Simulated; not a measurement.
# BiTeI: zone-centre modes as displacements

BiTeI (space group P3m1, No. 156). Drawn are two of the zone-centre modes. The arrows give direction and relative size of each atom's displacement. Modes computed with PBEsol+D3(BJ), with spin–orbit coupling by linear response (a plane-wave cutoff of 420 eV and 9 × 9 × 4 k-points), at the computed lattice constants.

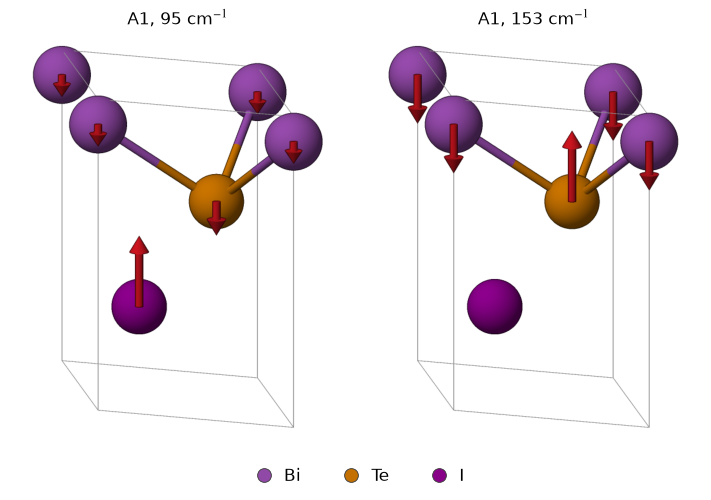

The A1 mode at 95 cm⁻¹: I has 72 % of the kinetic energy. The A1 mode at 153 cm⁻¹: Te has 56 % of the kinetic energy.

Measured cost: 8.3 min on 4 threads of Intel Xeon at 2.50GHz (Skylake/Cascade Lake), shared host (DFPT phonons, PBEsol+D3(BJ), spin-orbit, BiTeI, 3 atoms, k-mesh 9×9×4, cutoff 420 eV).
